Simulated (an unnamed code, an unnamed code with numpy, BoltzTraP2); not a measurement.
# Band extrema and thermoelectric coefficients of Cu3N, part 2 of 2

Wanted: the gap, valleys, effective masses and constant-relaxation-time transport of Cu3N.

unnamed code; DFT PBE, scalar-relativistic, plane waves, PAW.

So far, gap on the ground-state mesh (eV): step 2 (a first look on a coarse mesh) 0.165; step 3 (relaxing cell and atoms, k-mesh 10×10×10, smearing width 0.01 eV) 0.223. The relaxed cell has a = 3.827 Å (conventional setting).

The database entry behind the starting cell differs from later determinations by our own check (0.1 to 0.3 % short, probably kX units), so it need not match the best structure at ambient conditions.

### 6. Effective masses

Central differences along 13 directions give the curvature at each extremum. Two step lengths are used, which the caption names.

input.yaml

```yaml
crystal:
  lattice:
    - [3.8272904701, 0.0, 0.0]
    - [0.0, 3.8272904701, 0.0]
    - [0.0, 0.0, 3.8272904701]
  atoms:
    - { symbol: Cu, position: [0.5, 0.0, 0.0] }
    - { symbol: Cu, position: [0.0, 0.5, 0.0] }
    - { symbol: Cu, position: [0.0, 0.0, 0.5] }
    - { symbol: "N", position: [0.0, 0.0, 0.0] }
kpoints:
  mp_grid: { grid: [10, 10, 10] }
hamiltonian:
  xc: pbe
scf:
  occupations: { method: gaussian, width: 0.01 }
  n_extra_bands: 10
output:
  eigenvalues: true
  eigenstates:
    kpoints:
      - [0.0, -0.5, -0.5]
      - [0.004873058, -0.5, -0.5]
      - [0.0, -0.495126942, -0.5]
      - [0.0, -0.5, -0.495126942]
      - [0.003445772, -0.496554228, -0.5]
      - [0.003445772, -0.503445772, -0.5]
      - [0.003445772, -0.5, -0.496554228]
      - [0.003445772, -0.5, -0.503445772]
      [... 151 more points cut here ...]
checkpoint:
  read: start.run
  write: ck
  compress: false
  write_wavefunctions: false
  write_every: 100000
```

Started as:

```console
dft run input.yaml --threads 2 --pin off --max-ram 5120MiB --backend cpu --events-out ev --progress --plain --runs-dir out
```

Numbers of over 12 decimals in the logs are rounded to 6 here.

Output:

```text
[...]
Crystal: 4 atoms, lattice volume = 56.063 Å³
Basis set: ecut = 420 eV, 1045 PW (Γ)
Bands: 41, of which v1, the nominal top of the filled ones, is band 31 counted from 1 (30 counted from 0)
Symmetry: 48 space group operations
[...]
k-points: 56 of 1000
[...]
SCF iter   2: F=-20258.334915 eV  HF=-20258.334915 eV  |F-HF|=4.91e-10  |Δ(HF+E_count)|=   4.86e-8  Δρ=2.26e-6  dr2=7.30e-10  ethr=6.52e-12  ⟨swp⟩=4.6  Hψ=7527  notcnv=0
SCF 1 converged in 2 iterations: F = -20258.334915 eV  dr2 = 7.30e-10
[...]
SCF converged after 2 iterations
Free energy (F): -20258.334915 eV
[...]
Internal energy: -20258.334915 eV  (E = F + TS)
E sigma→0 (E₀):  -20258.334915 eV
Fermi energy:    11.110753 eV
[...]
--- Band table (eV; the first three rows and the last of 56) ---
  k-point 0: bands = [... 27 lower, 9.2193, 9.2193, 9.2193, 9.2675, 11.9684, 16.2130, 16.2130, 17.5522, ... 6 higher]
  k-point 1: bands = [... 27 lower, 9.2194, 9.2430, 9.2465, 9.2465, 12.0850, 15.7111, 16.2725, 17.5998, ... 6 higher]
  k-point 2: bands = [... 27 lower, 9.1714, 9.2195, 9.3284, 9.3284, 12.3454, 14.9927, 16.4565, 17.7318, ... 6 higher]
  k-point 55: bands = [... 27 lower, 9.1822, 10.9992, 10.9992, 10.9992, 11.8236, 11.8236, 11.8236, 17.1472, ... 6 higher]
```

The job ended after 9.7 s (2 threads of Arm Neoverse V2, shared host; peak memory 0.4 GiB).

Numbers from this step:

```yaml
gap: 0.2231 eV
least_direct_gap_at_the_extrema: 0.8244 eV
```

Principal masses from central differences at 0.008 and 0.03 1/Å; none where several bands meet, where no mass tensor could be fitted or where the gap at the point is too small for a parabola. Band extrema:

| band | point | k1 | k2 | k3 | valleys in the zone | degeneracy | E - E_VBM (eV) | direct gap there (eV) | m1 (m_e) | m2 (m_e) | m3 (m_e) | DOS mass of one valley (m_e) | conductivity mass (m_e) | non-parabolicity (1/eV) |
| --- | --- | --- | --- | --- | --- | --- | --- | --- | --- | --- | --- | --- | --- | --- |
| conduction | M | 0 | -0.5 | -0.5 | 3 | 1 | 0.2231 | 0.8964 | 0.147 | 0.147 | 2.42 | 0.375 | 0.214 | - |
| conduction | Γ | 0 | 0 | 0 | 1 | 1 | 0.9692 | 2.701 | 0.835 | 0.835 | 0.835 | 0.835 | 0.835 | - |
| valence | R | -0.5 | -0.5 | -0.5 | 1 | 3 | 0 | 0.8244 | - | - | - | - | - | - |

Cartesian directions of the cell. Directional masses, by row:

| band | point | branch from the edge | offset from the edge (eV) | m along 100 (m_e) | m along 010 (m_e) | m along 001 (m_e) | m along 110 (m_e) | m along 101 (m_e) | m along 011 (m_e) | m along 111 (m_e) |
| --- | --- | --- | --- | --- | --- | --- | --- | --- | --- | --- |
| conduction | M | 1 | 0 | 2.43 | 0.147 | 0.147 | 0.278 | 0.278 | 0.147 | 0.214 |
| conduction | Γ | 1 | 0 | 0.835 | 0.835 | 0.835 | 0.835 | 0.835 | 0.835 | 0.834 |
| valence | R | 1 | 0 | 2.11 | 2.11 | 2.11 | 3.98 | 3.98 | 3.98 | 0.381 |
| valence | R | 2 | 0 | 0.136 | 0.136 | 0.136 | 0.136 | 0.136 | 0.136 | 0.381 |
| valence | R | 3 | 0 | 0.136 | 0.136 | 0.136 | 0.132 | 0.132 | 0.132 | 0.1 |

Band alignment, in eV, zero at the valence-band maximum:

|  | energy (eV) |
| --- | --- |
| conduction M | 0.22 |
| conduction Γ | 0.97 |
| valence R | 0.00 |
| valence R | 0.00 |
| valence R | 0.00 |

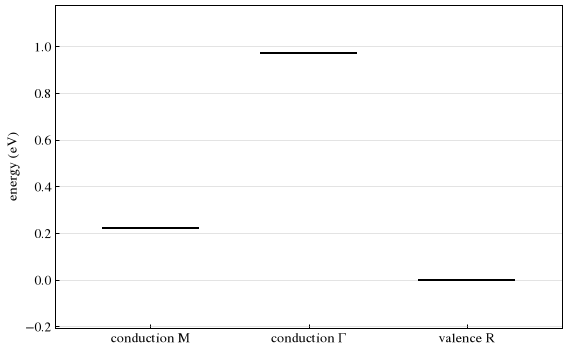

Band alignment.

The refined gap is 0.223 eV, within a few meV of the value on the ground-state mesh. The valence top is threefold here, which spin–orbit coupling would split.

### 7. Boltzmann transport at constant relaxation time

Boltzmann transport with one relaxation time: doping only moves the chemical potential, and τ drops out of the Seebeck and Hall coefficients.

This step: DFT PBE, scalar-relativistic, plane waves, PAW (unnamed code with numpy post-processing).

This step gave:

```yaml
hole_density_of_states_mass_at_300_k: 2.18 m_e, all valleys
electron_density_of_states_mass_at_300_k: 0.806 m_e, all valleys; rough where light
gap_used: 0.2231 eV
```

Rigid bands, constant relaxation time; rows that the mesh does not resolve are left out; x, y and z agree. Transport, by row, the first 40 of 47 rows:

| T (K) | doping (cm^-3, + holes) | mu - E_VBM (eV) | S x (uV/K) | sigma/tau x (1/(Ω m s)) | kappa_e/tau x (W/(m K s)) | S² sigma/tau x (W/(m K² s)) | R_H, B along z (cm³/C) | Lorenz number (1e-8 V²/K²) | conductivity mass (m_e) | minority/majority carriers | mean S with tau ~ 1/DOS (uV/K) |
| --- | --- | --- | --- | --- | --- | --- | --- | --- | --- | --- | --- |
| 300 | -1.00e21 | 0.6342 | -25.6 | 9.92e19 | 7.11e14 | 6.50e10 | -0.005 | 2.39 | 0.284 | 1.80e-12 | -10.1 |
| 300 | -3.00e20 | 0.4153 | -53.8 | 3.34e19 | 2.32e14 | 9.68e10 | -0.0166 | 2.31 | 0.253 | 2.80e-8 | -33.2 |
| 300 | -1.00e20 | 0.3124 | -102.9 | 1.17e19 | 7.50e13 | 1.24e11 | -0.0498 | 2.13 | 0.24 | 4.60e-6 | -71.9 |
| 300 | -1.00e19 | 0.2126 | -269.3 | 1.22e18 | 7.14e12 | 8.84e10 | -0.494 | 1.95 | 0.232 | 0.0022 | -229.3 |
| 300 | -3.00e18 | 0.1787 | -360 | 3.78e17 | 3.26e12 | 4.90e10 | -1.58 | 2.87 | 0.229 | 0.026 | -324.6 |
| 300 | -1.00e18 | 0.1537 | -391.5 | 1.55e17 | 3.82e12 | 2.38e10 | -3.65 | 8.2 | - | 0.17 | -392.3 |
| 300 | -1.00e17 | 0.1335 | -287.1 | 8.49e16 | 5.94e12 | 7.00e9 | -5.37 | 23.3 | - | 0.82 | -410.8 |
| 300 | 1.00e17 | 0.1284 | -223.3 | 7.64e16 | 6.52e12 | 3.81e9 | -5.28 | 28.5 | - | 0.82 | -400.8 |
| 300 | 1.00e18 | 0.1084 | 134.8 | 6.94e16 | 7.09e12 | 1.26e9 | -1.82 | 34 | - | 0.18 | -240 |
| 300 | 3.00e18 | 0.084 | 395.7 | 1.20e17 | 4.49e12 | 1.89e10 | 0.794 | 12.4 | 0.721 | 0.027 | 148.2 |
| 300 | 1.00e19 | 0.0527 | 383.9 | 3.62e17 | 3.14e12 | 5.34e10 | 0.419 | 2.89 | 0.779 | 0.0025 | 303.8 |
| 300 | 3.00e19 | 0.022 | 299.3 | 1.08e18 | 6.09e12 | 9.70e10 | 0.14 | 1.88 | 0.781 | 2.50e-4 | 242.4 |
| 300 | 1.00e20 | -0.0171 | 201.2 | 3.62e18 | 1.97e13 | 1.46e11 | 0.0374 | 1.82 | 0.779 | 1.70e-5 | 147.1 |
| 300 | 3.00e20 | -0.0649 | 122 | 1.03e19 | 5.94e13 | 1.54e11 | 0.0108 | 1.92 | 0.819 | 8.80e-7 | 75.6 |
| 300 | 1.00e21 | -0.1494 | 57.9 | 2.80e19 | 1.86e14 | 9.38e10 | 0.00496 | 2.22 | 1.01 | 1.00e-8 | 29.9 |
| 600 | -1.00e21 | 0.627 | -51.2 | 9.78e19 | 1.37e15 | 2.57e11 | -0.00502 | 2.33 | 0.288 | 1.30e-6 | -22.4 |
| 600 | -3.00e20 | 0.4037 | -101.5 | 3.28e19 | 4.20e14 | 3.38e11 | -0.0167 | 2.13 | 0.258 | 3.30e-4 | -66.7 |
| 600 | -1.00e20 | 0.2893 | -169.7 | 1.15e19 | 1.48e14 | 3.32e11 | -0.0493 | 2.14 | 0.247 | 0.009 | -129.8 |
| 600 | -3.00e19 | 0.2117 | -230.4 | 4.08e18 | 9.48e13 | 2.16e11 | -0.136 | 3.88 | - | 0.12 | -205.9 |
| 600 | -1.00e19 | 0.1744 | -219.3 | 2.39e18 | 1.16e14 | 1.15e11 | -0.21 | 8.11 | - | 0.45 | -242.2 |
| 600 | -3.00e18 | 0.1593 | -188.8 | 1.99e18 | 1.32e14 | 7.08e10 | -0.229 | 11.1 | - | 0.79 | -250.8 |
| 600 | -1.00e18 | 0.155 | -176 | 1.90e18 | 1.37e14 | 5.87e10 | -0.231 | 12 | - | 0.92 | -252 |
| 600 | -1.00e17 | 0.153 | -169.6 | 1.86e18 | 1.39e14 | 5.34e10 | -0.231 | 12.5 | - | 0.99 | -252.3 |
| 600 | 1.00e17 | 0.1526 | -168.1 | 1.85e18 | 1.39e14 | 5.22e10 | -0.231 | 12.6 | - | 0.99 | -252.3 |
| 600 | 1.00e18 | 0.1506 | -161.3 | 1.81e18 | 1.41e14 | 4.72e10 | -0.231 | 13 | - | 0.92 | -252.4 |
| 600 | 3.00e18 | 0.1464 | -144.8 | 1.74e18 | 1.46e14 | 3.66e10 | -0.228 | 13.9 | - | 0.79 | -252 |
| 600 | 1.00e19 | 0.1319 | -76.7 | 1.59e18 | 1.58e14 | 9.34e9 | -0.199 | 16.6 | - | 0.46 | -243.3 |
| 600 | 3.00e19 | 0.0986 | 109 | 1.63e18 | 1.54e14 | 1.93e10 | -0.0619 | 15.8 | - | 0.13 | -162.3 |
| 600 | 1.00e20 | 0.0385 | 241 | 3.32e18 | 9.73e13 | 1.93e11 | 0.0301 | 4.88 | 0.862 | 0.015 | 81.6 |
| 600 | 3.00e20 | -0.0304 | 191.5 | 8.98e18 | 1.14e14 | 3.29e11 | 0.0149 | 2.12 | 0.943 | 0.0013 | 123.3 |
| 600 | 1.00e21 | -0.1325 | 113.5 | 2.60e19 | 3.16e14 | 3.35e11 | 0.0062 | 2.03 | 1.08 | 5.40e-5 | 67.3 |
| 900 | -1.00e21 | 0.615 | -75.8 | 9.61e19 | 1.93e15 | 5.52e11 | -0.00503 | 2.23 | 0.293 | 1.70e-4 | -36.4 |
| 900 | -3.00e20 | 0.384 | -137.6 | 3.23e19 | 6.37e14 | 6.13e11 | -0.0165 | 2.19 | 0.264 | 0.011 | -95.6 |
| 900 | -1.00e20 | 0.2645 | -185.8 | 1.32e19 | 4.12e14 | 4.54e11 | -0.0402 | 3.48 | - | 0.14 | -156.9 |
| 900 | -3.00e19 | 0.2049 | -177.1 | 7.98e18 | 4.79e14 | 2.50e11 | -0.0595 | 6.66 | - | 0.53 | -190.9 |
| 900 | -1.00e19 | 0.1867 | -158.9 | 6.97e18 | 5.20e14 | 1.76e11 | -0.0631 | 8.29 | - | 0.81 | -198.6 |
| 900 | -3.00e18 | 0.1804 | -150.2 | 6.68e18 | 5.36e14 | 1.51e11 | -0.0636 | 8.91 | - | 0.94 | -200.7 |
| 900 | -1.00e18 | 0.1786 | -147.5 | 6.60e18 | 5.40e14 | 1.44e11 | -0.0637 | 9.09 | - | 0.98 | -201.2 |
| 900 | -1.00e17 | 0.1778 | -146.2 | 6.57e18 | 5.42e14 | 1.40e11 | -0.0637 | 9.17 | - | 1 | -201.4 |
| 900 | 1.00e17 | 0.1776 | -145.9 | 6.56e18 | 5.42e14 | 1.40e11 | -0.0637 | 9.19 | - | 1 | -201.5 |

Mean of the diagonal. Table of Seebeck coefficient by p-type doping:

| p-type doping (cm^-3) | 300 K (μV/K) | 600 K (μV/K) | 900 K (μV/K) |
| --- | --- | --- | --- |
| 1.0e17 | -223 | -168 | -146 |
| 1.0e18 | 135 | -161 | -145 |
| 3.0e18 | 396 | -145 | -142 |
| 1.0e19 | 384 | -76.7 | -131 |
| 3.0e19 | 299 | 109 | -93.4 |
| 1.0e20 | 201 | 241 | 49.3 |
| 3.0e20 | 122 | 192 | 184 |
| 1.0e21 | 57.9 | 114 | 152 |

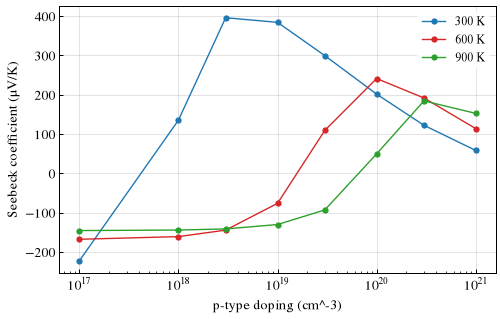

Seebeck coefficient, plotted against p-type doping.

Density of states against energy, zero at the valence-band maximum; read off at these points:

| energy (eV) | density of states (states/eV/cell) |
| --- | --- |
| -1.40 | 3.53 |
| -1.20 | 5.06 |
| -1.06 | 6.92 |
| -1.00 | 4.13 |
| -0.80 | 2.60 |
| -0.60 | 1.86 |
| -0.40 | 1.25 |
| -0.20 | 0.765 |
| 0.00 | 0.055 |
| 0.20 | 0 |
| 0.40 | 0.159 |
| 0.60 | 0.221 |
| 0.80 | 0.34 |
| 1.00 | 0.51 |
| 1.20 | 0.736 |
| 1.40 | 0.815 |
| 1.60 | 1.37 |

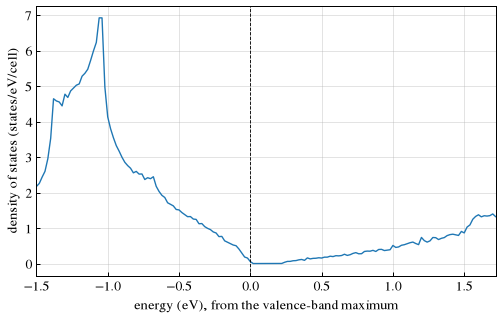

Density of states, plotted against energy.

The hot, lightly doped rows show conduction by both carriers. Its onset is set by the gap, which a semilocal level does not get right.

Settings: bands on 16×16×16 points, 1115 star functions (5 a point), sums on 96×96×96; no shift of the gap.

The thermal density-of-states mass of electrons, 0.81 mₑ, agrees with 0.78 mₑ from the curvature and the valley count.

### 8. The same bands in BoltzTraP2

A public code on the same bands checks the own sums.

This step: DFT PBE, scalar-relativistic, plane waves, PAW; rigid bands, constant relaxation time (BoltzTraP2 26.3.1).

Started as:

```console
btp2 -vv -n 2 interpolate -m 5 -e -0.1 -E 0.1 boltztrap.boltztrap
btp2 -vv -n 2 integrate interpolation.bt2 250:800:250
```

Output:

```text
[... loader messages cut ...]
INFO    │ successfully loaded a VASP calculation
INFO    │ Fermi energy: 0.408313
INFO    │ Number of independent second-order linear response tensors: 1
INFO    │ Nvalence (before BANDANA) = 62.0
INFO    │ BANDANA output
INFO    │ 22 0.297098 0.316618 True
INFO    │ 23 0.300619 0.326862 True
INFO    │ 24 0.308932 0.326979 True
INFO    │ 25 0.312352 0.337441 True
INFO    │ 26 0.317536 0.337441 True
INFO    │ 27 0.322952 0.338807 True
INFO    │ 28 0.329720 0.404213 True
INFO    │ 29 0.338804 0.404213 True
INFO    │ 30 0.340222 0.404213 True
INFO    │ 31 0.412413 0.505797 True
INFO    │ 32 0.434507 0.595815 True
INFO    │ 33 0.434507 0.648718 True
INFO    │ Nvalence (after BANDANA chops off low and high lying bands) = 18.0
INFO    │ there are 165 irreducible k points in the input
INFO    │ 825 irreducible k points have been requested
INFO    │ 48 unique rotations
INFO    │ 39600 total k points in the sphere
INFO    │ 1052 irreducible k points have been generated
INFO    │ the interpolation took 0.221 s
INFO    │ about to save the results to <dir>
INFO    │ saving the results took 0.0727 s
INFO    │ successfully loaded a BT2 calculation
INFO    │ Fermi energy: 0.408313
INFO    │ sucessfully loaded interpolation.bt2
INFO    │ rebuilding the bands took 0.73 s
INFO    │ computing the DOS took 0.485 s
INFO    │ smoothing the DOS took 0.000578 s
INFO    │ Temperatures: [250. 500. 750.]
INFO    │ Fermi level from DFT: 0.408313
INFO    │ Refined Fermi level: 0.408689
INFO    │ Intrinsic chemical potential for each T: [0.40868907 0.40954677 0.41028177]
INFO    │ Chemical potentials: [0.31909277 0.31948834 0.31988391 0.32027948 0.32067505 0.32107061
INFO    │  ...
INFO    │ computing the FD moments took 0.233 s
INFO    │ trace output file: interpolation.trace
INFO    │ conductivity/seebeck output file: interpolation.condtens
INFO    │ Hall coefficient output file: interpolation.halltens
INFO    │ JSON output file: interpolation.btj
```

Run time: 4.8 s. Hardware: 2 threads; peak memory 0.47 GiB.

Resolved: 1.6 or more steps of the interpolation mesh to the thermal or Fermi wavevector, and some 400 points in the thermal shell; interpolated between the rows of .condtens and .halltens to the stated doping; x, y and z agree. Transport, by row:

| T (K) | doping (cm^-3, + holes) | mu - E_VBM (eV) | S x (uV/K) | sigma/tau x (1/(Ω m s)) | kappa_e/tau x (W/(m K s)) | R_H xyz, B along z (cm³/C) | resolved by the mesh |
| --- | --- | --- | --- | --- | --- | --- | --- |
| 250 | -1.00e21 | 0.6364 | -26.5 | 1.10e20 | 5.64e14 | -0.00441 | no |
| 250 | -3.00e20 | 0.419 | -66.9 | 3.26e19 | 1.98e14 | -0.0169 | no |
| 250 | -1.00e20 | 0.3149 | -77.6 | 1.30e19 | 5.61e13 | -0.0449 | no |
| 250 | -3.00e19 | 0.256 | -178.7 | 3.38e18 | 1.89e13 | -0.178 | no |
| 250 | -1.00e19 | 0.2218 | -239.4 | 1.20e18 | 7.10e12 | -0.507 | no |
| 250 | -1.00e18 | 0.1685 | -411.4 | 1.35e17 | 1.13e12 | -4.46 | no |
| 250 | 1.00e18 | 0.088 | 442.3 | 4.24e16 | 1.47e12 | 3.16 | yes |
| 250 | 1.00e19 | 0.0377 | 357.1 | 3.77e17 | 1.93e12 | 0.538 | yes |
| 250 | 3.00e19 | 0.0112 | 265.4 | 1.13e18 | 5.59e12 | 0.169 | yes |
| 250 | 1.00e20 | -0.0238 | 175.1 | 3.60e18 | 1.96e13 | 0.0394 | no |
| 250 | 3.00e20 | -0.069 | 117 | 1.04e19 | 5.00e13 | 0.00923 | no |
| 250 | 1.00e21 | -0.1511 | 48.6 | 2.75e19 | 1.66e14 | 0.00514 | yes |
| 500 | -1.00e21 | 0.6305 | -44.4 | 1.01e20 | 1.11e15 | -0.00487 | no |
| 500 | -3.00e20 | 0.4093 | -91.2 | 3.31e19 | 3.53e14 | -0.0166 | no |
| 500 | -1.00e20 | 0.2986 | -149.2 | 1.16e19 | 1.19e14 | -0.0496 | no |
| 500 | -3.00e19 | 0.224 | -233.6 | 3.68e18 | 4.71e13 | -0.157 | no |
| 500 | -1.00e19 | 0.1794 | -262.5 | 1.61e18 | 4.85e13 | -0.338 | no |
| 500 | -1.00e18 | 0.1488 | -201.3 | 9.77e17 | 6.64e13 | -0.459 | no |
| 500 | 1.00e18 | 0.1416 | -164.5 | 8.98e17 | 7.10e13 | -0.451 | no |
| 500 | 1.00e19 | 0.1121 | 42.4 | 7.86e17 | 7.94e13 | -0.231 | yes |
| 500 | 3.00e19 | 0.0731 | 250.9 | 1.17e18 | 5.79e13 | 0.0412 | yes |
| 500 | 1.00e20 | 0.0173 | 250.2 | 3.29e18 | 4.40e13 | 0.0369 | yes |
| 500 | 3.00e20 | -0.0442 | 174.8 | 9.31e18 | 8.67e13 | 0.0132 | yes |
| 500 | 1.00e21 | -0.1398 | 96 | 2.66e19 | 2.76e14 | 0.00578 | yes |
| 750 | -1.00e21 | 0.6219 | -64 | 9.76e19 | 1.64e15 | -0.00499 | no |
| 750 | -3.00e20 | 0.395 | -122.2 | 3.25e19 | 5.12e14 | -0.0166 | no |
| 750 | -1.00e20 | 0.2754 | -185 | 1.19e19 | 2.36e14 | -0.0464 | yes |
| 750 | -3.00e19 | 0.2037 | -203 | 5.55e18 | 2.41e14 | -0.0921 | no |
| 750 | -1.00e19 | 0.179 | -180.4 | 4.34e18 | 2.76e14 | -0.107 | no |
| 750 | -1.00e18 | 0.1664 | -157.3 | 3.89e18 | 2.98e14 | -0.11 | no |
| 750 | 1.00e18 | 0.1638 | -151.6 | 3.82e18 | 3.03e14 | -0.11 | no |
| 750 | 1.00e19 | 0.1513 | -118.7 | 3.50e18 | 3.23e14 | -0.106 | no |
| 750 | 3.00e19 | 0.1288 | -40 | 3.19e18 | 3.48e14 | -0.084 | yes |
| 750 | 1.00e20 | 0.0711 | 159.1 | 3.87e18 | 2.98e14 | -8.08e-4 | yes |
| 750 | 3.00e20 | -0.0068 | 202.3 | 8.65e18 | 2.12e14 | 0.0145 | yes |
| 750 | 1.00e21 | -0.1195 | 135.5 | 2.50e19 | 3.85e14 | 0.00665 | yes |

### 9. Results

```
gap                                                      : 0.223 eV, indirect
valence-band maximum                                     : R
conduction-band minimum                                  : M
electron masses (mₑ)                                     : 0.147, 0.147, 2.42
electron valleys                                         : 3
hole masses along [100], from the top branch down (mₑ)   : 2.11, 0.136, 0.136
hole masses along [111], from the top branch down (mₑ)   : 0.381, 0.381, 0.1
Seebeck coefficient at 300 K, n-type 1e19 cm⁻³ (x, y, z) : -269, -269, -269 µV/K
Seebeck coefficient at 300 K, p-type 1e19 cm⁻³ (x, y, z) : 384, 384, 384 µV/K
```

In words: Cu3N has an indirect gap of 0.22 eV at this level, from R to M. The conduction valley is strongly anisotropic: its heaviest mass is 16 times its lightest. The valence top is 3-fold degenerate, so holes have several branches whose masses depend on direction. At 1e20 cm⁻³ and 300 K the power factor over τ is larger for holes, by a factor of 1.2; equal relaxation times are assumed, which favours heavy bands. At low doping and high temperature, carriers excited across this gap cut the Seebeck coefficient and raise the Lorenz number. Semilocal functionals usually give gaps that are too small, and light masses that are too light along with them. Without spin–orbit coupling the valence top is threefold; the coupling would split off one band and change the heavy-hole masses. Heavy hole masses rest on level differences of a few meV, which the changing plane-wave count disturbs at this cutoff; they can be off by a quarter.

[Launcher and loader lines and one remark on files are left out of these logs.]

[Logs are printed without paths, hosts, clocks, repeated set-up lines and the standing remarks that a program may print on its own settings, such as how far it seeks lower states.]

[Hosts, paths, dates, database ids (printed as entryN), source tags and the programs' standing remarks are cut or masked in the printed files.]
